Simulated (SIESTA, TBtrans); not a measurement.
# 1,2-ethanediamine between adatoms on two Au(111) faces, 3 x 3 cell: electron transport, first of a series, part 3 of 4

The experiment to be met: break-junction conductances of alkanediamines with 2 to 8 carbon atoms on gold decay with β = 0.91 ± 0.03 per methylene group (Single-molecule circuits with well-defined molecular conductance (2006), arXiv cond-mat/0603281). Aim: the trend of the conductance over a series that starts from 1,2-ethanediamine between adatoms on two Au(111) faces, 3 x 3 cell. The current runs along the third cell vector; the first and last atoms are layers of the leads.

SIESTA 5.4.2 and TBtrans 5.4.2; PBE, numerical atomic orbitals (DZP), PseudoDojo norm-conserving files converted to PSML; Green functions with half-infinite leads (the session's first sound run).

So far, transmission at the Fermi level: step 4 (transmission at zero bias, 86 atoms, case carbon atoms 2) 0.00167. Also open channels of the lead: step 4 7.68.

## (6) Transmission at zero bias, 92 atoms, case carbon atoms 4

This step: PBE, numerical atomic orbitals (DZP), PseudoDojo norm-conserving files converted to PSML; Hamiltonian of the periodic cell between leads' self-energies (TBtrans 5.4.2).

TBT.fdf

```
TS.Voltage 0 eV
TBT.HS DEV.TSHS
%block TBT.k
  4 0 0 0.0
  0 4 0 0.0
  0 0 1 0.0
%endblock TBT.k
%block TBT.Contour.line
  from -1.02 eV to 1.02 eV
  delta 0.04 eV
  method mid-rule
%endblock TBT.Contour.line
TBT.T.Bulk true
TBT.DOS.Gf true
TBT.T.Eig 3
TBT.Elecs.Eta 0.0001 eV
%include DEV.fdf
```

Started as:

```console
OMP_NUM_THREADS=1 mpirun -n 8 tbtrans TBT.fdf > s1.tbt0.out
```

The program printed:

```text
[set-up: chosen lines alone; mixer, timer, moment and ruler lines and repeats of a warning are left out throughout]
                           *  WELCOME TO TBtrans  *
reinit: Reading from file TBT.fdf
reinit: System Label: DEV
tbt: Number of transport k-points = 10
tbt: Electronic temperature (reference)             =  300.0000 K
tbt: No applied bias
tbt:           >> Electrodes <<
tbt: >> Left
tbt:   Chemical shift                               =    0.000000 eV
tbt:   Electronic temperature                       =  300.000000 K
[...]
tbt:   Electronic temperature                       =  300.000000 K
tbt:   Electrode self-energy imaginary Eta          =  0.1000E-03 eV
ts:              >> TBtrans contour <<
 Left principal cell is perfect!
 Right principal cell is perfect!
Region (38): [A]-device
  [ 28 -- 65 ]
  [ 1 -- 27 ]
  [ 28 -- 37 ]
  [ 66 -- 92 ]
  [ 48 -- 65 ]
Region (3): [TRI] device region
tbt: [memory] sum of electrode and sparse: 52.923 MB
tbt: Estimated file size of DEV.TBT.nc: 3.030 MB
[...]
Currents (ensure entire Fermi function window):
Left -> Right, V [V] / I [A]:  0.00000     V /  0.00000     A
Left -> Right, V [V] / P [W]:  0.00000     V /  0.00000     W
```

Run time: 25 min. Hardware: 8 MPI ranks of Arm Neoverse N1, shared host; peak memory 1.3 GiB.

One spin. The transmission by energy, zero at the Fermi level:

```
energy (eV)  transmission
     -1.000        4.6e-5
     -0.880        4.2e-5
     -0.760        3.8e-5
     -0.640        3.6e-5
     -0.520        4.0e-5
     -0.400        4.5e-5
     -0.280        4.2e-5
     -0.160        4.5e-5
     -0.040        5.0e-5
      0.000        5.2e-5
      0.040        5.4e-5
      0.160        6.3e-5
      0.280        1.3e-4
      0.400        7.5e-5
      0.520        7.0e-5
      0.640        7.5e-5
      0.760        8.4e-5
      0.880        9.7e-5
      1.000        1.2e-4
```

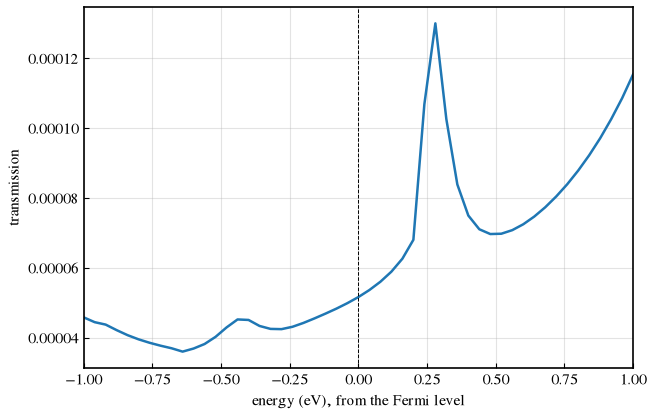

Transmission, plotted against energy.

The conductance is 5.2e-5 G0, 0.031 times that of the case carbon atoms 2. The largest eigenchannels at the Fermi level pass 2.8e-5, 1.7e-5 and 6.1e-6 (means over the transverse mesh). The thermopower is negative, since T(E) rises through the Fermi level. By hand: Mott's formula S = −(π²k²T/3e) d ln T/dE has the factor 7.33 µV/K × eV at 300 K; T(−0.05 eV) = 4.95e-5 and T(+0.05 eV) = 5.42e-5 give a slope of 0.915 per eV and S ≈ -6.71 µV/K, against -7.06 from the full integral.

## (7) The junction at zero bias, 98 atoms, case carbon atoms 6

This step: PBE, numerical atomic orbitals (DZP), PseudoDojo norm-conserving files converted to PSML; periodic run of the junction (SIESTA 5.4.2).

System of this step: 1,6-hexanediamine between adatoms on two Au(111) faces, 3 x 3 cell. The cell holds 98 atoms: 74 Au, 16 H, 2 N and 6 C. Its edges and angles: a = 8.846 Å, b = 8.846 Å, c = 32.438 Å, α = 90.0°, β = 90.0°, γ = 60.0°. Regions: left electrode layer, 27 atoms (27 Au); scattering region, 44 atoms (20 Au, 16 H, 2 N and 6 C); right electrode layer, 27 atoms (27 Au). The structure's axis is c.

Changed here: carbon atoms 6.

DEV.fdf

```
SystemLabel DEV
NumberOfAtoms 98
NumberOfSpecies 4
%block ChemicalSpeciesLabel
  1 79 Au
  2 1 H
  3 7 N
  4 6 C
%endblock ChemicalSpeciesLabel
LatticeConstant 1.0 Ang
%block LatticeVectors
  8.845906 0.000000 0.000000
  4.422953 7.660779 0.000000
  0.000000 0.000000 32.438147
%endblock LatticeVectors
AtomicCoordinatesFormat Ang
%block AtomicCoordinatesAndAtomicSpecies
  0.000000 0.000000 1.203775 1
  1.474318 2.553593 1.203775 1
  2.948635 5.107186 1.203775 1
  2.948635 0.000000 1.203775 1
  4.422953 2.553593 1.203775 1
  5.897271 5.107186 1.203775 1
  5.897271 0.000000 1.203775 1
  7.371588 2.553593 1.203775 1
  8.845906 5.107186 1.203775 1
  1.474318 0.851198 3.611326 1
  2.948635 3.404791 3.611326 1
  4.422953 5.958384 3.611326 1
  4.422953 0.851198 3.611326 1
  5.897271 3.404791 3.611326 1
  7.371588 5.958384 3.611326 1
  7.371588 0.851198 3.611326 1
  8.845906 3.404791 3.611326 1
  10.320223 5.958384 3.611326 1
  2.948635 1.702395 6.018877 1
  4.422953 4.255988 6.018877 1
  5.897271 6.809581 6.018877 1
  5.897271 1.702395 6.018877 1
  7.371588 4.255988 6.018877 1
  8.845906 6.809581 6.018877 1
  8.845906 1.702395 6.018877 1
  10.320223 4.255988 6.018877 1
  11.794541 6.809581 6.018877 1
  4.422953 2.553593 8.185672 1
  5.874592 3.891324 9.712063 2
  5.425362 2.990421 9.872209 3
[... 62 atom lines left out ...]
  5.897271 1.702395 31.234371 1
  7.371588 4.255988 31.234371 1
  8.845906 6.809581 31.234371 1
  8.845906 1.702395 31.234371 1
  10.320223 4.255988 31.234371 1
  11.794541 6.809581 31.234371 1
%endblock AtomicCoordinatesAndAtomicSpecies
XC.Functional GGA
XC.Authors PBE
PAO.BasisSize DZP
PAO.EnergyShift 0.01 Ry
PAO.SplitNorm 0.15
Mesh.Cutoff 300 Ry
ElectronicTemperature 300 K
Spin non-polarized
MaxSCFIterations 200
SCF.MustConverge true
SCF.DM.Tolerance 0.0001
SCF.H.Tolerance 0.001 eV
SCF.Mixer.Method Pulay
SCF.Mixer.Weight 0.05
SCF.Mixer.History 10
WriteMullikenPop 1
%block kgrid.MonkhorstPack
  4 0 0 0.0
  0 4 0 0.0
  0 0 2 0.0
%endblock kgrid.MonkhorstPack
%block TS.Elecs
  Left
  Right
%endblock TS.Elecs
%block TS.Elec.Left
  HS ELEC.TSHS
  chemical-potential Left
  semi-inf-direction -A3
  electrode-position 1
  bulk false
  Eta 0.0001 eV
  Out-of-core true
  tbt.Out-of-core false
%endblock TS.Elec.Left
%block TS.Elec.Right
  HS ELEC.TSHS
  chemical-potential Right
  semi-inf-direction +A3
  electrode-position end -1
  bulk false
  Eta 0.0001 eV
  Out-of-core true
  tbt.Out-of-core false
%endblock TS.Elec.Right
%block TS.ChemPots
  Left
  Right
%endblock TS.ChemPots
%block TS.ChemPot.Left
  mu V/2
  contour.eq
    begin
      C-Left
      T-Left
    end
%endblock TS.ChemPot.Left
%block TS.Contour.C-Left
  part circle
  from -130.0 eV + V/2 to -10 kT + V/2
  points 40
  method g-legendre
%endblock TS.Contour.C-Left
%block TS.Contour.T-Left
  part tail
  from prev to inf
  points 10
  method g-fermi
%endblock TS.Contour.T-Left
%block TS.ChemPot.Right
  mu -V/2
  contour.eq
    begin
      C-Right
      T-Right
    end
%endblock TS.ChemPot.Right
%block TS.Contour.C-Right
  part circle
  from -130.0 eV - V/2 to -10 kT - V/2
  points 40
  method g-legendre
%endblock TS.Contour.C-Right
%block TS.Contour.T-Right
  part tail
  from prev to inf
  points 10
  method g-fermi
%endblock TS.Contour.T-Right
TS.Elecs.Neglect.Principal true
TS.Contours.Eq.Pole 2.5 eV
%block TS.Contours.nEq
  neq
%endblock TS.Contours.nEq
%block TS.Contour.nEq.neq
  part line
  from -|V|/2 - 5 kT to |V|/2 + 5 kT
  delta 0.02 eV
  method mid-rule
%endblock TS.Contour.nEq.neq
SaveElectrostaticPotential true
DM.UseSaveDM true
SolutionMethod diagon
TS.HS.Save true
```

Atom lines that are left out differ too.

Started as:

```console
OMP_NUM_THREADS=1 mpirun -n 8 siesta DEV.fdf > s2.scf0.out
```

The program printed:

```text
[...]
initatomlists: Number of atoms, orbitals, and projectors:     98  1590  1994
siesta: k-grid: Number of k-points = 23
Attempting to read DM from file... Failed...
InitMesh: MESH = 80 x 80 x 360 = 2304000
[...]
iscf     Eharris(eV)        E_KS(eV)     FreeEng(eV)     dDmax    Ef(eV) dHmax(eV)
[...]
scf:   22  -300119.587882  -300119.587884  -300119.640615  0.000209 -2.061852  0.001667
   scf:   23  -300119.587882  -300119.587883  -300119.640616  0.000028 -2.061899  0.001470
   scf:   24  -300119.587877  -300119.587880  -300119.640617  0.000121 -2.062069  0.000834
   scf:   25  -300119.587878  -300119.587879  -300119.640617  0.000036 -2.062146  0.000745
[...]
SCF Convergence by DM+H criterion
max |DM_out - DM_in|         :     0.0000364509
max |H_out - H_in|      (eV) :     0.0007447174
SCF cycle converged after 25 iterations
siesta:         Total = -300119.587879
siesta:         Fermi =      -2.062146
dhscf: Vacuum level (max, mean) =    1.412926    0.313970 eV
Job completed
```

Elapsed: 45 min, on 8 MPI ranks; peak memory 2.5 GiB.

The largest force on an atom between the electrode layers is 3.0 eV/Å, so this geometry lies well off its minimum at this level.

## (8) Transmission at zero bias, 98 atoms, case carbon atoms 6

This step: PBE, numerical atomic orbitals (DZP), PseudoDojo norm-conserving files converted to PSML; Hamiltonian of the periodic cell between leads' self-energies (TBtrans 5.4.2).

TBT.fdf is that of step 6.

Started as:

```console
OMP_NUM_THREADS=1 mpirun -n 8 tbtrans TBT.fdf > s2.tbt0.out
```

The program printed:

```text
[set-up: chosen lines alone; mixer, timer, moment and ruler lines and repeats of a warning are left out throughout]
                           *  WELCOME TO TBtrans  *
reinit: Reading from file TBT.fdf
reinit: System Label: DEV
tbt: Number of transport k-points = 10
tbt: Electronic temperature (reference)             =  300.0000 K
tbt: No applied bias
tbt:           >> Electrodes <<
tbt: >> Left
tbt:   Chemical shift                               =    0.000000 eV
tbt:   Electronic temperature                       =  300.000000 K
[...]
tbt:   Electronic temperature                       =  300.000000 K
tbt:   Electrode self-energy imaginary Eta          =  0.1000E-03 eV
ts:              >> TBtrans contour <<
 Left principal cell is perfect!
 Right principal cell is perfect!
Region (44): [A]-device
  [ 28 -- 71 ]
  [ 1 -- 27 ]
  [ 28 -- 34 ]
  [ 72 -- 98 ]
  [ 54 -- 71 ]
Region (4): [TRI] device region
tbt: [memory] sum of electrode and sparse: 53.099 MB
tbt: Estimated file size of DEV.TBT.nc: 3.120 MB
[...]
Currents (ensure entire Fermi function window):
Left -> Right, V [V] / I [A]:  0.00000     V /  0.00000     A
Left -> Right, V [V] / P [W]:  0.00000     V /  0.00000     W
```

It took 25 min on 8 MPI ranks; peak memory 1.3 GiB.

One spin. Transmission against energy, zero at the Fermi level:

```
energy (eV)  transmission
     -1.000        3.7e-5
     -0.800        3.8e-5
     -0.600        3.9e-5
     -0.400        7.8e-5
     -0.200        5.1e-5
      0.000        5.7e-5
      0.200        7.1e-5
      0.280        1.6e-4
      0.400        5.4e-5
      0.600        4.5e-5
      0.800        5.0e-5
      1.000        5.7e-5
```

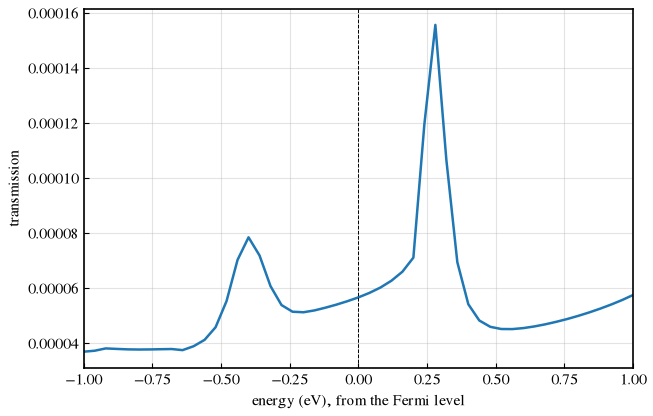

Transmission, plotted against energy.

The conductance is 5.7e-5 G0, 0.034 times that of the case carbon atoms 2. At the Fermi level one eigenchannel carries it, with T = 5.6e-5 (means over the transverse mesh). The thermopower is negative, since T(E) rises through the Fermi level.

## (9) The junction at zero bias, 104 atoms, case carbon atoms 8

This step: PBE, numerical atomic orbitals (DZP), PseudoDojo norm-conserving files converted to PSML; periodic run of the junction (SIESTA 5.4.2).

System of this step: 1,8-octanediamine between adatoms on two Au(111) faces, 3 x 3 cell. The cell holds 104 atoms: 74 Au, 20 H, 2 N and 8 C. Its edges and angles: a = 8.846 Å, b = 8.846 Å, c = 34.365 Å, α = 90.0°, β = 90.0°, γ = 60.0°. Regions: left electrode layer, 27 atoms (27 Au); scattering region, 50 atoms (20 Au, 20 H, 2 N and 8 C); right electrode layer, 27 atoms (27 Au). The structure's axis is c.

Changed here: carbon atoms 8.

DEV.fdf: that of step 7 with these lines changed.

```diff
@@ -1,3 +1,3 @@
 SystemLabel DEV
-NumberOfAtoms 98
+NumberOfAtoms 104
 NumberOfSpecies 4
@@ -13,3 +13,3 @@
   4.422953 7.660779 0.000000
-  0.000000 0.000000 32.438147
+  0.000000 0.000000 34.364942
 %endblock LatticeVectors
@@ -45,11 +45,11 @@
   4.422953 2.553593 8.185672 1
-  5.874592 3.891324 9.712063 2
-  5.425362 2.990421 9.872209 3
-[... 62 atom lines left out ...]
-  5.897271 1.702395 31.234371 1
-  7.371588 4.255988 31.234371 1
-  8.845906 6.809581 31.234371 1
-  8.845906 1.702395 31.234371 1
-  10.320223 4.255988 31.234371 1
-  11.794541 6.809581 31.234371 1
+  2.455023 1.403170 8.750409 2
+  2.884835 2.073008 9.387012 3
+[... 68 atom lines left out ...]
+  5.897271 1.702395 33.161167 1
+  7.371588 4.255988 33.161167 1
+  8.845906 6.809581 33.161167 1
+  8.845906 1.702395 33.161167 1
+  10.320223 4.255988 33.161167 1
+  11.794541 6.809581 33.161167 1
 %endblock AtomicCoordinatesAndAtomicSpecies
```

Atom lines that are left out differ too.

Started as:

```console
OMP_NUM_THREADS=1 mpirun -n 8 siesta DEV.fdf > s3.scf0.out
```

The program printed:

```text
[...]
initatomlists: Number of atoms, orbitals, and projectors:    104  1636  2030
siesta: k-grid: Number of k-points = 23
Attempting to read DM from file... Failed...
InitMesh: MESH = 80 x 80 x 360 = 2304000
[...]
iscf     Eharris(eV)        E_KS(eV)     FreeEng(eV)     dDmax    Ef(eV) dHmax(eV)
[...]
scf:   21  -300511.179773  -300511.179758  -300511.230126  0.000185 -2.149207  0.002399
   scf:   22  -300511.179761  -300511.179760  -300511.230134  0.000084 -2.149503  0.001706
   scf:   23  -300511.179757  -300511.179758  -300511.230138  0.000050 -2.149690  0.001473
   scf:   24  -300511.179756  -300511.179757  -300511.230140  0.000094 -2.149798  0.000846
[...]
SCF Convergence by DM+H criterion
max |DM_out - DM_in|         :     0.0000937509
max |H_out - H_in|      (eV) :     0.0008457400
SCF cycle converged after 24 iterations
siesta:         Total = -300511.179757
siesta:         Fermi =      -2.149798
dhscf: Vacuum level (max, mean) =    1.361037    0.335285 eV
Job completed
```

The job ended after 46 min (8 MPI ranks; peak memory 2.5 GiB).

The largest force on an atom between the electrode layers is 2.8 eV/Å, so this geometry lies well off its minimum at this level.

## (10) T(E) at 0 V, 104 atoms, case carbon atoms 8

This step: PBE, numerical atomic orbitals (DZP), PseudoDojo norm-conserving files converted to PSML; Hamiltonian of the periodic cell between leads' self-energies (TBtrans 5.4.2).

TBT.fdf is that of step 8.

Started as:

```console
OMP_NUM_THREADS=1 mpirun -n 8 tbtrans TBT.fdf > s3.tbt0.out
```

The program printed:

```text
[set-up: chosen lines alone; mixer, timer, moment and ruler lines and repeats of a warning are left out throughout]
                           *  WELCOME TO TBtrans  *
reinit: Reading from file TBT.fdf
reinit: System Label: DEV
tbt: Number of transport k-points = 10
tbt: Electronic temperature (reference)             =  300.0000 K
tbt: No applied bias
tbt:           >> Electrodes <<
tbt: >> Left
tbt:   Chemical shift                               =    0.000000 eV
tbt:   Electronic temperature                       =  300.000000 K
[...]
tbt:   Electronic temperature                       =  300.000000 K
tbt:   Electrode self-energy imaginary Eta          =  0.1000E-03 eV
ts:              >> TBtrans contour <<
 Left principal cell is perfect!
 Right principal cell is perfect!
Region (50): [A]-device
  [ 28 -- 77 ]
  [ 1 -- 27 ]
  [ 28 -- 37 ]
  [ 78 -- 104 ]
  [ 60 -- 77 ]
Region (4): [TRI] device region
tbt: [memory] sum of electrode and sparse: 53.504 MB
tbt: Estimated file size of DEV.TBT.nc: 3.210 MB
[...]
Currents (ensure entire Fermi function window):
Left -> Right, V [V] / I [A]:  0.00000     V /  0.00000     A
Left -> Right, V [V] / P [W]:  0.00000     V /  0.00000     W
```

Run time: 26 min. Hardware: 8 MPI ranks; peak memory 1.3 GiB.

One spin. Table of transmission by energy, zero at the Fermi level:

```
energy (eV)  transmission
     -1.000        1.7e-7
     -0.800        1.5e-7
     -0.600        1.8e-7
     -0.400        6.9e-7
     -0.200        4.3e-7
      0.000        6.0e-7
      0.200        9.8e-7
      0.280        3.6e-6
      0.400        1.2e-6
      0.600        1.0e-6
      0.800        1.3e-6
      1.000        1.7e-6
```

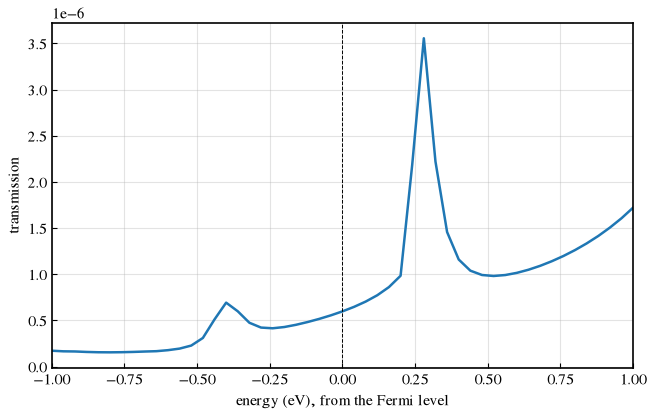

Transmission against energy.

The conductance is 6.0e-7 G0, 3.6e-4 times that of the case carbon atoms 2. The largest eigenchannels at the Fermi level pass 5.7e-7, 1.9e-8 and 6.4e-9 (means over the transverse mesh). The thermopower is negative, since T(E) rises through the Fermi level.

## (11) Self-consistent junction, 0 V, 110 atoms, case carbon atoms 10

This step: PBE, numerical atomic orbitals (DZP), PseudoDojo norm-conserving files converted to PSML; periodic run of the junction (SIESTA 5.4.2).

System of this step: 1,10-decanediamine between adatoms on two Au(111) faces, 3 x 3 cell. The cell holds 110 atoms: 74 Au, 24 H, 2 N and 10 C. Its edges and angles: a = 8.846 Å, b = 8.846 Å, c = 36.775 Å, α = 90.0°, β = 90.0°, γ = 60.0°. Regions: left electrode layer, 27 atoms (27 Au); scattering region, 56 atoms (20 Au, 24 H, 2 N and 10 C); right electrode layer, 27 atoms (27 Au). The structure's axis is c.

Changed here: carbon atoms 10.

DEV.fdf: that of step 9 with these lines changed.

```diff
@@ -1,3 +1,3 @@
 SystemLabel DEV
-NumberOfAtoms 104
+NumberOfAtoms 110
 NumberOfSpecies 4
@@ -13,3 +13,3 @@
   4.422953 7.660779 0.000000
-  0.000000 0.000000 34.364942
+  0.000000 0.000000 36.775338
 %endblock LatticeVectors
@@ -45,11 +45,11 @@
   4.422953 2.553593 8.185672 1
-  2.455023 1.403170 8.750409 2
-  2.884835 2.073008 9.387012 3
-[... 68 atom lines left out ...]
-  5.897271 1.702395 33.161167 1
-  7.371588 4.255988 33.161167 1
-  8.845906 6.809581 33.161167 1
-  8.845906 1.702395 33.161167 1
-  10.320223 4.255988 33.161167 1
-  11.794541 6.809581 33.161167 1
+  2.433722 1.391089 8.628700 2
+  3.198418 1.415878 9.301959 3
+[... 74 atom lines left out ...]
+  5.897271 1.702395 35.571562 1
+  7.371588 4.255988 35.571562 1
+  8.845906 6.809581 35.571562 1
+  8.845906 1.702395 35.571562 1
+  10.320223 4.255988 35.571562 1
+  11.794541 6.809581 35.571562 1
 %endblock AtomicCoordinatesAndAtomicSpecies
```

Atom lines that are left out differ too.

Started as:

```console
OMP_NUM_THREADS=1 mpirun -n 8 siesta DEV.fdf > s4.scf0.out
```

The program printed:

```text
[...]
initatomlists: Number of atoms, orbitals, and projectors:    110  1682  2066
siesta: k-grid: Number of k-points = 23
Attempting to read DM from file... Failed...
InitMesh: MESH = 80 x 80 x 384 = 2457600
[...]
iscf     Eharris(eV)        E_KS(eV)     FreeEng(eV)     dDmax    Ef(eV) dHmax(eV)
[...]
scf:   22  -300902.689806  -300902.689800  -300902.740102  0.000112 -2.201822  0.002670
   scf:   23  -300902.689800  -300902.689800  -300902.740109  0.000132 -2.201851  0.001940
   scf:   24  -300902.689798  -300902.689799  -300902.740113  0.000100 -2.201864  0.000971
   scf:   25  -300902.689798  -300902.689799  -300902.740113  0.000022 -2.201906  0.000846
[...]
SCF Convergence by DM+H criterion
max |DM_out - DM_in|         :     0.0000222513
max |H_out - H_in|      (eV) :     0.0008464104
SCF cycle converged after 25 iterations
siesta:         Total = -300902.689799
siesta:         Fermi =      -2.201906
dhscf: Vacuum level (max, mean) =    1.337854    0.277690 eV
Job completed
```

The job ended after 50 min (8 MPI ranks; peak memory 2.5 GiB).

The largest force on an atom between the electrode layers is 2.8 eV/Å, so this geometry lies well off its minimum at this level.

[end of part 3 of 4]

[Logs are printed without paths, hosts, clocks, repeated set-up lines and the standing remarks that a program may print on its own settings, such as how far it seeks lower states.]

[Hosts, paths, dates, database ids (printed as entryN), source tags and the programs' standing remarks are cut or masked in the printed files.]

[The hand estimate by Mott's formula is printed only where it lies within 25 % of the full integral.]
